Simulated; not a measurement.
**LiF (Fm-3m): La_Li, q = 0**

Wanted: the geometry of La_Li at charge 0 in LiF (Fm-3m), and the states that it brings. We take a cell of 54 host atoms with 1 Li taken out and 1 La put in.

Program: an electronic-structure code. Level of theory: plane-wave PAW DFT, PBEsol; relaxation and single points of a defect supercell. Results are calculated unless marked as measured.

## (1) Starting point

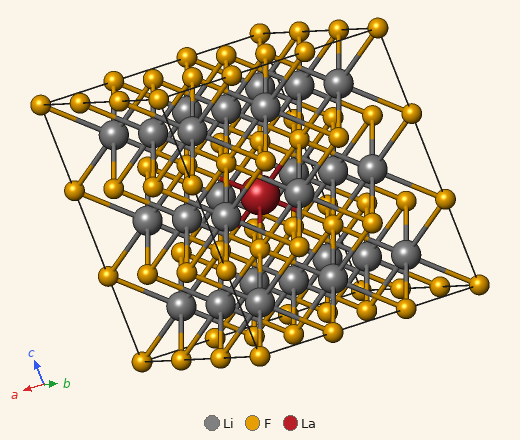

The starting structure, seen from a free direction (lithium grey, fluorine orange, lanthanum red). Bonds to atoms that aren't drawn are left out. Some periodic images of atoms are drawn too.

The cell holds 54 atoms: 26 Li, 27 F and 1 La. Cell: a = 8.499 Å, b = 8.499 Å, c = 8.499 Å, α = 60.0°, β = 60.0°, γ = 60.0°. It derives from LiF (space group Fm-3m). Nearest the centre at fractional (0.667, 0.667, 0.333): La51 at 0.00 Å, F28 at 2.00 Å, F34 at 2.00 Å, F32 at 2.00 Å, F44 at 2.00 Å, F46 at 2.00 Å, F50 at 2.00 Å, Li13 at 2.83 Å.

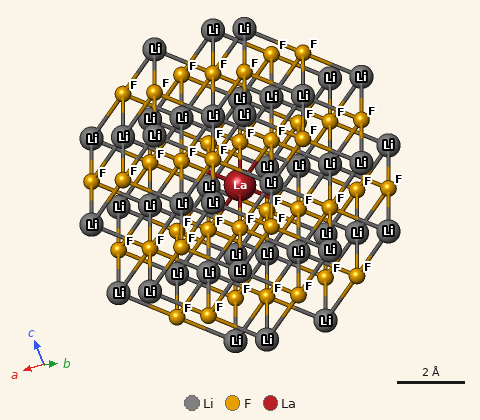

The atoms within 5 Å of the centre.

Coordinates:

```xyz
54
Lattice="0.0000 6.0099 6.0099 6.0099 0.0000 6.0099 6.0099 6.0099 0.0000" Properties=species:S:1:pos:R:3 pbc="T T T"
Li    0.0000    0.0000    0.0000
F     2.0033    2.0033    2.0033
Li    2.0033    2.0033    0.0000
F     4.0066    4.0066    2.0033
Li    4.0066    4.0066    0.0000
F     6.0099    6.0099    2.0033
Li    2.0033    0.0000    2.0033
F     4.0066    2.0033    4.0066
Li    4.0066    2.0033    2.0033
F     6.0099    4.0066    4.0066
Li    6.0099    4.0066    2.0033
F     8.0132    6.0099    4.0066
Li    4.0066    0.0000    4.0066
F     6.0099    2.0033    6.0099
Li    6.0099    2.0033    4.0066
F     8.0132    4.0066    6.0099
Li    8.0132    4.0066    4.0066
F    10.0165    6.0099    6.0099
Li    0.0000    2.0033    2.0033
F     2.0033    4.0066    4.0066
Li    2.0033    4.0066    2.0033
F     4.0066    6.0099    4.0066
Li    4.0066    6.0099    2.0033
F     6.0099    8.0132    4.0066
Li    2.0033    2.0033    4.0066
F     4.0066    4.0066    6.0099
Li    4.0066    4.0066    4.0066
F     6.0099    6.0099    6.0099
Li    6.0099    6.0099    4.0066
F     8.0132    8.0132    6.0099
Li    4.0066    2.0033    6.0099
F     6.0099    4.0066    8.0132
Li    6.0099    4.0066    6.0099
F     8.0132    6.0099    8.0132
Li    8.0132    6.0099    6.0099
F    10.0165    8.0132    8.0132
Li    0.0000    4.0066    4.0066
F     2.0033    6.0099    6.0099
Li    2.0033    6.0099    4.0066
F     4.0066    8.0132    6.0099
Li    4.0066    8.0132    4.0066
F     6.0099   10.0165    6.0099
Li    2.0033    4.0066    6.0099
F     4.0066    6.0099    8.0132
Li    4.0066    6.0099    6.0099
F     6.0099    8.0132    8.0132
Li    6.0099    8.0132    6.0099
F     8.0132   10.0165    8.0132
Li    4.0066    4.0066    8.0132
F     6.0099    6.0099   10.0165
La    6.0099    6.0099    8.0132
F     8.0132    8.0132   10.0165
Li    8.0132    8.0132    8.0132
F    10.0165   10.0165   10.0165
```

The host's dielectric constants go in as inputs: 2.09 for the electrons alone, 9.46 with the ions, from a response run on this crystal (DFPT, PBEsol) at that run's own cell.

The cell's shortest repeat is 8.5 Å.

## (2) Relaxing the atoms, PBEsol

Random displacements of about 0.05 Å break the site symmetry at the start, so that the relaxation can reach a distorted minimum if there is one. Forces are taken at one point at (¼, ¼, ¼).

q0.relax/input.yaml reads:

```yaml
crystal:
  lattice:
    - [0.0, 2.00329385, 2.00329385]
    - [2.00329385, 0.0, 2.00329385]
    - [2.00329385, 2.00329385, 0.0]
  atoms:
    - { symbol: Li, position: [0.0, 0.0, 0.0] }
    - { symbol: F, position: [0.5, 0.5, 0.5] }
  supercell: [3, 3, 3]
  defects: [{ substitution: { at: 50, symbol: La } }]
basis:
  ecutwfc: 420
  xc_grid: 2
hamiltonian:
  xc: pbesol
  pseudopotentials: { kind: paw, paw: { folder: soft_1 }, xc_functional: pbe }
kpoints:
  mp_grid: { grid: [1, 1, 1], shift: [0.25, 0.25, 0.25] }
scf:
  occupations: { method: fixed }
  max_iter: 80
output:
  forces: true
  charged_corrections: { epsilon: 2.09, static_epsilon: 9.46 }
relax:
  f_tol: 0.02
  max_steps: 80
  random_displacement: { amplitude: 0.05, seed: 2957 }
checkpoint:
  write: "../q0.relax.run"
  compress: false
  write_wavefunctions: true
  write_every: 100000
```

Launch:

```
dft run input.yaml --threads 4 --pin off --max-ram 7536MiB --backend cpu --events-out ev --progress --plain --runs-dir out
```

Numbers of over 12 decimals in the logs are rounded to 6 here.

Log:

```text
[... repeated set-up lines and file paths are left out, and long positions are rounded to six places ...]
Engine: dft, aarch64-unknown-linux-gnu
Pseudopotentials: kind: paw
Pseudopotential: Li, paw, valence charge 3, recommended cutoff 420 eV (normal), soft_1/Li.paw
Pseudopotential: F, paw, valence charge 7, recommended cutoff 420 eV (normal), soft_1/F.paw
Pseudopotential: La, paw, valence charge 11, recommended cutoff 420 eV (normal), soft_1/La.paw
Functional definition: PBEsol
  exchange = pbesol_x
  correlation = pbesol_c
Crystal: 54 atoms, lattice volume = 434.138 Å³
Basis set: ecut = 420 eV, 8441 PW (Γ), exchange–correlation on 120×120×120 points (8 copies of the dense FFT grid, shifted against one another)
Bands: 193, of which v1, the nominal top of the filled ones, is band 139 counted from 1 (138 counted from 0)
Symmetry: 1 space group operations
k-points: 1
Non-local potential: Li, projectors of the file, l = 0: 3, l = 1: 2, l = 2: 1
Non-local potential: F, projectors of the file, l = 0: 2, l = 1: 2, l = 2: 1
Non-local potential: La, projectors of the file, l = 0: 3, l = 1: 2, l = 2: 2, l = 3: 3
PAW form: soft (Blöchl's): semilocal exchange-correlation on the pseudo side does not see the compensation charge
PAW frozen core: F, regenerated for the run's functional, and the local potential with it (the file was generated under x = pbe(κ = 0.804, μ = 0.219515), c = pbe(β = 0.066725))
PAW frozen core: La, regenerated for the run's functional, and the local potential with it (the file was generated under x = pbe(κ = 0.804, μ = 0.219515), c = pbe(β = 0.066725))
PAW one-centre angular grid: Li, 110 points (default); XC on 64 Gauss nodes
PAW one-centre angular grid: F, 110 points (default); XC on 64 Gauss nodes
PAW one-centre angular grid: La, 590 points (default); XC on 64 Gauss nodes
Initial density: superposition of atomic densities (chi_scale 0.1, normalization cell, long waves kept (reshape's long-wave potential 0.22 eV rms))
Initial wavefunctions: pseudopotential atomic-orbital guess
Functional: x = pbesol(κ = 0.804, μ = 0.123457), c = pbesol(β = 0.046)
SCF iter   1: F=—  HF=-33148.059833 eV  |F-HF|=—  |Δ(HF+E_count)|=         —  Δρ=3.58e-1  dr2=9.95e2  ethr=3.10e-3  ⟨swp⟩=4.0  Hψ=621  notcnv=0  defer=48
preconditioner: auto → Resta (q_TF=auto, 2.533 Å⁻¹)  ε∞=3.3  [insulator: Δε(μ)=0.131 eV  Ē_g=17.422 eV  n_scr=112 (ndim 8)  ℏωp=26.7 eV  f_vac=0.000  ε∞_Penn≈3.3]
SCF iter   2: F=—  HF=-33229.993592 eV  |F-HF|=—  |Δ(HF+E_count)|=    8.19e1  Δρ=2.19e-1  dr2=3.09e2  ethr=3.10e-3  ⟨swp⟩=6.0  Hψ=552  notcnv=0  defer=48
SCF iter   3: F=—  HF=-33156.798992 eV  |F-HF|=—  |Δ(HF+E_count)|=    7.32e1  Δρ=1.21e-1  dr2=8.04e1  ethr=3.10e-3  ⟨swp⟩=4.0  Hψ=424  notcnv=0  defer=49
SCF iter   4: F=—  HF=-33125.555219 eV  |F-HF|=—  |Δ(HF+E_count)|=    3.12e1  Δρ=4.43e-2  dr2=1.25e1  ethr=3.10e-3  ⟨swp⟩=4.0  Hψ=539  notcnv=0  defer=48
SCF iter   5: F=—  HF=-33123.191023 eV  |F-HF|=—  |Δ(HF+E_count)|=    2.36e0  Δρ=3.39e-2  dr2=6.94e0  ethr=3.10e-3  ⟨swp⟩=4.0  Hψ=219  notcnv=0  defer=51
SCF iter   6: F=—  HF=-33121.010605 eV  |F-HF|=—  |Δ(HF+E_count)|=    2.18e0  Δρ=1.64e-2  dr2=1.80e0  ethr=2.50e-3  ⟨swp⟩=3.0  Hψ=323  notcnv=0  defer=50
SCF iter   7: F=—  HF=-33121.163363 eV  |F-HF|=—  |Δ(HF+E_count)|=   1.53e-1  Δρ=4.29e-2  dr2=1.31e1  ethr=6.47e-4  ⟨swp⟩=5.0  Hψ=486  notcnv=0  defer=50  recentre
SCF iter   8: F=—  HF=-33120.716660 eV  |F-HF|=—  |Δ(HF+E_count)|=   4.47e-1  Δρ=2.85e-2  dr2=7.01e0  ethr=6.47e-4  ⟨swp⟩=3.0  Hψ=158  notcnv=0  defer=50
SCF iter   9: F=—  HF=-33120.575829 eV  |F-HF|=—  |Δ(HF+E_count)|=   1.41e-1  Δρ=3.43e-2  dr2=8.36e0  ethr=6.47e-4  ⟨swp⟩=3.0  Hψ=156  notcnv=0  defer=49
SCF iter  10: F=—  HF=-33120.645159 eV  |F-HF|=—  |Δ(HF+E_count)|=   6.93e-2  Δρ=9.60e-3  dr2=1.05e0  ethr=6.47e-4  ⟨swp⟩=4.0  Hψ=479  notcnv=0  defer=51
[...]
SCF iter  71: F=—  HF=-33120.368728 eV  |F-HF|=—  |Δ(HF+E_count)|=   2.03e-5  Δρ=1.83e-3  dr2=3.12e-2  ethr=5.65e-6  ⟨swp⟩=1.0  Hψ=143  notcnv=0  defer=50
SCF iter  72: F=—  HF=-33120.371015 eV  |F-HF|=—  |Δ(HF+E_count)|=   2.29e-3  Δρ=1.88e-2  dr2=3.37e0  ethr=5.65e-6  ⟨swp⟩=1.0  Hψ=143  notcnv=0  defer=50  recentre
SCF iter  73: F=—  HF=-33120.371070 eV  |F-HF|=—  |Δ(HF+E_count)|=   5.51e-5  Δρ=1.86e-2  dr2=3.33e0  ethr=5.65e-6  ⟨swp⟩=1.0  Hψ=143  notcnv=0  defer=50
SCF iter  74: F=—  HF=-33120.368830 eV  |F-HF|=—  |Δ(HF+E_count)|=   2.24e-3  Δρ=2.04e-3  dr2=3.77e-2  ethr=5.65e-6  ⟨swp⟩=1.0  Hψ=143  notcnv=0  defer=51
SCF iter  75: F=—  HF=-33120.369368 eV  |F-HF|=—  |Δ(HF+E_count)|=   5.38e-4  Δρ=1.84e-2  dr2=3.24e0  ethr=5.65e-6  ⟨swp⟩=1.0  Hψ=143  notcnv=0  defer=51  recentre
SCF iter  76: F=—  HF=-33120.368724 eV  |F-HF|=—  |Δ(HF+E_count)|=   6.44e-4  Δρ=1.65e-3  dr2=2.43e-2  ethr=5.65e-6  ⟨swp⟩=2.0  Hψ=144  notcnv=0  defer=51
SCF iter  77: F=—  HF=-33120.368808 eV  |F-HF|=—  |Δ(HF+E_count)|=   8.38e-5  Δρ=1.97e-3  dr2=3.47e-2  ethr=5.65e-6  ⟨swp⟩=1.0  Hψ=143  notcnv=0  defer=50
SCF iter  78: F=—  HF=-33120.369368 eV  |F-HF|=—  |Δ(HF+E_count)|=   5.60e-4  Δρ=1.96e-3  dr2=3.56e-2  ethr=5.65e-6  ⟨swp⟩=1.0  Hψ=340  notcnv=0
SCF iter  79: F=—  HF=-33120.369335 eV  |F-HF|=—  |Δ(HF+E_count)|=   3.29e-5  Δρ=1.62e-2  dr2=2.51e0  ethr=5.65e-6  ⟨swp⟩=1.0  Hψ=340  notcnv=0  recentre
SCF iter  80: F=—  HF=-33120.369141 eV  |F-HF|=—  |Δ(HF+E_count)|=   1.94e-4  Δρ=2.03e-3  dr2=3.76e-2  ethr=5.65e-6  ⟨swp⟩=1.0  Hψ=340  notcnv=0
Error: did not converge after 80 iterations: dr2 = 3.76e-2 (threshold 1.00e-5), under the density mixer `msr1`, which `scf.mixing.algorithm: auto` chose by the deck's other keys (type `scf.mixing.algorithm: msr1` to keep it); [...]
```

It took 20 s on 4 threads of Arm Neoverse V1, shared host; peak memory 0.74 GiB.

In the SCF lines HF is the Harris–Foulkes energy and dr2 the Hartree energy of the density residual, in eV; the loop may stop once dr2 is under the threshold and the program's other checks hold. Hψ counts applications of the Hamiltonian.

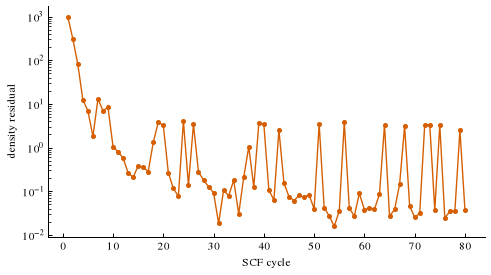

Residual by cycle in this run.

The run stopped without converging, so none of its numbers is a property of the system.

After 80 cycles the residual stands at 0.038, against 0.11 at cycle 41 and a least value of 0.016. The cap of 80 cycles in the input ended the loop.

The program's message: “Error: did not converge after 80 iterations: dr2 = 3.76e-2 (threshold 1.00e-5), under the density mixer `msr1`, which `scf.mixing.algorithm: auto` chose by the deck's other keys (type `scf.mixing.algo …”

## (3) Relaxing the atoms

Each atom starts 0.05 Å or so off its site in a random direction: a symmetric start keeps its symmetry, and would miss off-centre moves and Jahn–Teller distortions. Forces are taken at one point at (¼, ¼, ¼).

The mend: a small smearing, so that levels that cross can share an electron.

q0.relax_smeared/input.yaml, as its differences from q0.relax/input.yaml of step 2:

```diff
@@ -19,3 +19,3 @@
 scf:
-  occupations: { method: fixed }
+  occupations: { method: fermi_dirac, width: 0.01 }
   max_iter: 80
@@ -29,3 +29,3 @@
 checkpoint:
-  write: "../q0.relax.run"
+  write: "../q0.relax_smeared.run"
   compress: false
```

Log:

```text
[...]
Crystal: 54 atoms, lattice volume = 434.138 Å³
Basis set: ecut = 420 eV, 8441 PW (Γ), exchange–correlation on 120×120×120 points (8 copies of the dense FFT grid, shifted against one another)
Bands: 193, of which v1, the nominal top of the filled ones, is band 139 counted from 1 (138 counted from 0)
Symmetry: 1 space group operations
k-points: 1
[...]
SCF iter   1: F=—  HF=-33148.058361 eV  |F-HF|=—  |Δ(HF+E_count)|=         —  Δρ=3.58e-1  dr2=9.95e2  ethr=3.10e-3  ⟨swp⟩=6.0  Hψ=837  notcnv=0  defer=27
[...]
SCF iter  22: F=-33120.387035 eV  HF=-33120.387037 eV  |F-HF|=2.15e-6  |Δ(HF+E_count)|=   1.54e-6  Δρ=1.67e-5  dr2=2.21e-6  ethr=3.60e-9  ⟨swp⟩=3.0  Hψ=462  notcnv=0
SCF 1 converged in 22 iterations: F = -33120.387035 eV  dr2 = 2.21e-6
[...]
relax step   1: F+E_penalty+E_count = -33120.38703474 eV  Δ(F+E_penalty+E_count) = +0.000e0 eV  max|allowed force component| = 6.659e0 eV/Å  Δτ_max = 0.0000 Å  (22 SCF iters, dr2 threshold 1.00e-5 eV, accepted)
[... the SCF cycles and remarks between the steps are left out from here to the last step ...]
relax step   2: F+E_penalty+E_count = -33125.32843631 eV  Δ(F+E_penalty+E_count) = -4.941e0 eV  max|allowed force component| = 2.779e0 eV/Å  Δτ_max = 0.1909 Å  (15 SCF iters, dr2 threshold 1.00e-4 eV, accepted)
relax step   3: F+E_penalty+E_count = -33126.52706902 eV  Δ(F+E_penalty+E_count) = -1.199e0 eV  max|allowed force component| = 1.076e0 eV/Å  Δτ_max = 0.2000 Å  (10 SCF iters, dr2 threshold 1.00e-4 eV, accepted)
relax step   4: F+E_penalty+E_count = -33126.75807100 eV  Δ(F+E_penalty+E_count) = -2.310e-1 eV  max|allowed force component| = 3.809e-1 eV/Å  Δτ_max = 0.0499 Å  (10 SCF iters, dr2 threshold 1.00e-4 eV, accepted)
relax step   5: F+E_penalty+E_count = -33126.98981636 eV  Δ(F+E_penalty+E_count) = -2.317e-1 eV  max|allowed force component| = 1.187e0 eV/Å  Δτ_max = 0.2000 Å  (8 SCF iters, dr2 threshold 1.82e-5 eV, accepted)
relax step   6: F+E_penalty+E_count = -33127.20724551 eV  Δ(F+E_penalty+E_count) = -2.174e-1 eV  max|allowed force component| = 5.159e-1 eV/Å  Δτ_max = 0.0837 Å  (6 SCF iters, dr2 threshold 1.00e-4 eV, accepted)
relax step   7: F+E_penalty+E_count = -33127.37645686 eV  Δ(F+E_penalty+E_count) = -1.692e-1 eV  max|allowed force component| = 2.438e-1 eV/Å  Δτ_max = 0.2000 Å  (6 SCF iters, dr2 threshold 5.02e-5 eV, accepted)
relax step   8: F+E_penalty+E_count = -33127.43660329 eV  Δ(F+E_penalty+E_count) = -6.015e-2 eV  max|allowed force component| = 9.973e-2 eV/Å  Δτ_max = 0.0506 Å  (6 SCF iters, dr2 threshold 1.12e-5 eV, accepted)
relax step   9: F+E_penalty+E_count = -33127.43944365 eV  Δ(F+E_penalty+E_count) = -2.840e-3 eV  max|allowed force component| = 6.932e-2 eV/Å  Δτ_max = 0.0609 Å  (7 SCF iters, dr2 threshold 1.66e-6 eV, accepted)
relax step  10: F+E_penalty+E_count = -33127.44741892 eV  Δ(F+E_penalty+E_count) = -7.975e-3 eV  max|allowed force component| = 1.965e-2 eV/Å  Δτ_max = 0.0199 Å  (6 SCF iters, dr2 threshold 8.04e-7 eV, accepted)
iter 1 solved again at ethr=2.66e-10 eV; its pass at ethr=3.10e-3 eV (dr2=7.40e-7 eV) is discarded
[...]
SCF iter   3: F=-33127.447419 eV  HF=-33127.447419 eV  |F-HF|=2.41e-9  |Δ(HF+E_count)|=  2.62e-10  Δρ=2.31e-6  dr2=3.03e-8  ethr=3.60e-11  ⟨swp⟩=3.0  Hψ=447  notcnv=0
SCF 11 converged in 3 iterations: F = -33127.447419 eV  dr2 = 3.03e-8
relax step  11: F+E_penalty+E_count = -33127.44741938 eV  Δ(F+E_penalty+E_count) = -4.574e-7 eV  max|allowed force component| = 1.919e-2 eV/Å  Δτ_max = 0.0000 Å  (3 SCF iters, accepted)
NSCF: frozen V_eff on 1 k-points
the band table was solved once a step of the walk had ended and its energy, with any forces and stress, was formed, with the checks that follow a solve (842 applications of the Hamiltonian). They found nothing against the state; [...]
SCF converged after 3 iterations
Free energy (F): -33127.447419 eV
[...]
Internal energy: -33127.447419 eV  (E = F + TS)
E sigma→0 (E₀):  -33127.447419 eV
Fermi energy:    9.906991 eV
[...]
--- Forces (eV/Å), atoms counted from 1 ---
  atom   1  Li     0.00719905     0.00085968     0.00455890
  atom   2  F      0.00137979    -0.00935006    -0.00032377
  [... 25 atoms left out ...]
  atom  28  F      0.00142981     0.01105516    -0.01035922
  [... 3 atoms left out ...]
  atom  32  F     -0.00212725     0.00121750     0.00874368
  [... 1 atom left out ...]
  atom  34  F     -0.00147218    -0.00028196    -0.00689502
  atom  35  Li    -0.01422520     0.00376386     0.00917557
  [... 8 atoms left out ...]
  atom  44  F      0.00073563    -0.01197087    -0.00777003
  [... 1 atom left out ...]
  atom  46  F      0.00407497     0.00800196     0.01397720
  atom  47  Li    -0.01451773     0.00053418     0.00145564
  [... 2 atoms left out ...]
  atom  50  F     -0.01916952     0.01467335     0.01126344
  atom  51  La     0.01919158    -0.00998301    -0.00728527
  [... 1 atom left out ...]
  atom  53  Li     0.00909224    -0.00085967     0.00816306
  [... 1 atom left out ...]
  max |Σ_I F_I| component: 5.29e-5 eV/Å
--- Band table (eV) ---
[...]
--- Relaxed structure (11 steps of the walk, 11 accepted, 0 SCFs on fresh bases) ---
  F+E_penalty+E_count = -33127.44741938 eV   max|allowed force component| = 1.919e-2 eV/Å
  atoms:
    - { symbol: Li, position: [0.003753, 0.005774, -0.004895] }
    - { symbol: F, position: [0.167012, 0.166293, 0.165429] }
    [... 25 atoms left out ...]
    - { symbol: F, position: [0.513153, 0.440497, 0.521468] }
    [... 3 atoms left out ...]
    - { symbol: F, position: [0.512502, 0.855604, 0.107370] }
    [... 1 atom left out ...]
    - { symbol: F, position: [0.516341, 0.858070, 0.523968] }
    - { symbol: Li, position: [0.309082, 0.674331, 0.676665] }
    [... 8 atoms left out ...]
    - { symbol: F, position: [0.819545, 0.476024, 0.143560] }
    [... 1 atom left out ...]
    - { symbol: F, position: [0.819607, 0.475552, 0.561552] }
    - { symbol: Li, position: [0.665785, 0.314709, 0.685968] }
    [... 2 atoms left out ...]
    - { symbol: F, position: [0.817402, 0.896822, 0.143839] }
    - { symbol: La, position: [0.667505, 0.667633, 0.333832] }
    [... 1 atom left out ...]
    - { symbol: Li, position: [0.666783, 0.665946, 0.686632] }
    [... 1 atom left out ...]
```

The job ended after 55 s (4 threads; peak memory 0.85 GiB).

Relaxation path:

```csv
step,energy less that of the first step (eV),largest force component (eV/Å)
1,0.0000,6.6593
2,-4.9414,2.7789
3,-6.1400,1.0765
4,-6.3710,0.3809
5,-6.6028,1.1873
6,-6.8202,0.5159
7,-6.9894,0.2438
8,-7.0496,0.0997
9,-7.0524,0.0693
10,-7.0604,0.0196
11,-7.0604,0.0192
```

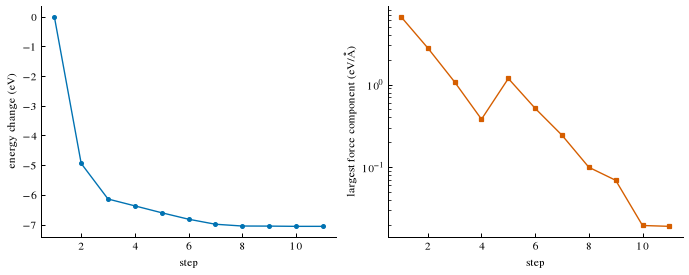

Energy and largest force along the relaxation.

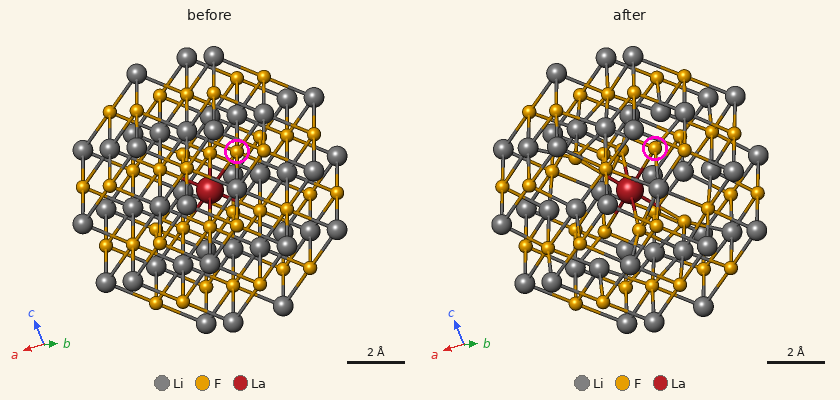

Before and after: the atoms that start within 5 Å of the centre. F34, which moves most, is ringed if it is among them.

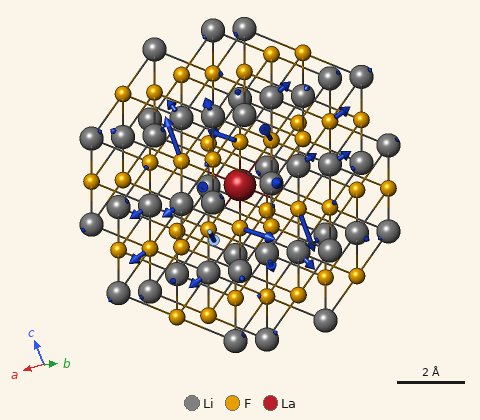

Displacements in the relaxation from the typed sites near the centre, exaggerated, the mean shift taken out; the longest in the cell stands for 0.45 Å.

The atoms that moved most (Å, from the sites as typed, ahead of the random displacement, the mean shift of all atoms taken out):

```csv
atom,dx,dy,dz,length
F34,0.292,0.240,0.246,0.451
F50,0.243,-0.235,0.285,0.442
F46,0.222,0.285,-0.231,0.429
F44,-0.284,-0.224,-0.228,0.428
F28,-0.230,0.206,-0.280,0.416
F32,-0.224,-0.283,0.208,0.416
F8,-0.127,0.122,0.125,0.216
F16,0.120,-0.119,-0.124,0.209
```

The largest force component ends at 0.0192 eV/Å, within the tolerance of 0.02 eV/Å. The energy fell by 7.06 eV, counted from the randomly displaced start.

Neighbours of La51 at the end:

```csv
atom,distance (Å)
F50,2.303
F46,2.305
F34,2.311
F32,2.313
F28,2.314
F44,2.319
Li33,2.966
Li15,2.968
Li9,2.973
Li13,2.976
Li21,2.977
Li35,2.982
Li53,2.988
Li37,2.992
Li39,2.992
Li47,2.996
```

(Continued in part 2 of 2.)

[Logs are printed without paths, hosts, clocks, repeated set-up lines and the standing remarks that a program may print on its own settings, such as how far it seeks lower states.]

[Hosts, paths, dates, database ids (printed as entryN), source tags and the programs' standing remarks are cut or masked in the printed files.]

[A defect's name tells the site on which it was built; relaxed atoms can leave that site.]

[For some hosts the program warned that the k-mesh of the response run may be too coarse for force constants and the static dielectric constant; such warnings are not shown here.]
